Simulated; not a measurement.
# Soft modes of Mg

Mg, tetragonal, space group I4/mmm (No. 139); a = 3.643 Å and c = 3.395 Å. The phonons were computed with PBEsol from force constants that density-functional perturbation theory gave on 4 × 4 × 4 wavevectors (a plane-wave cutoff of 420 eV and 16 × 16 × 16 k-points), at the computed lattice constants.

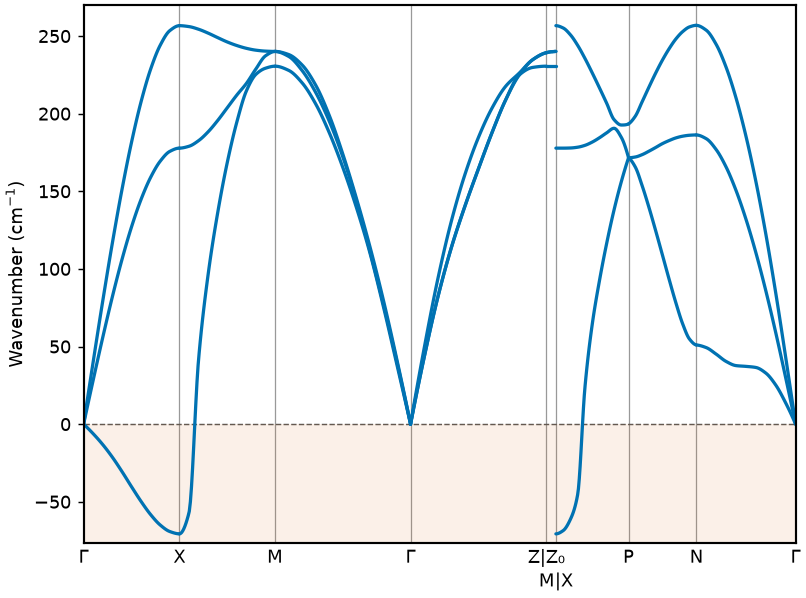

Imaginary frequencies are drawn below zero, as usual. One branch dips below zero; the softest mode has 70.7i cm⁻¹, at X. In the harmonic approximation the energy therefore falls when the atoms are displaced along that mode, so this structure of Mg isn't a minimum of the energy with PBEsol.

This is not the usual form of Mg, which has the space group P6₃/mmc.

Measured cost: 75 s on 4 threads of AMD EPYC 9R45 (Zen 5), shared host (DFPT phonons, PBEsol, Mg, 1 atom, k-mesh 16×16×16, cutoff 420 eV, q-mesh 4×4×4).
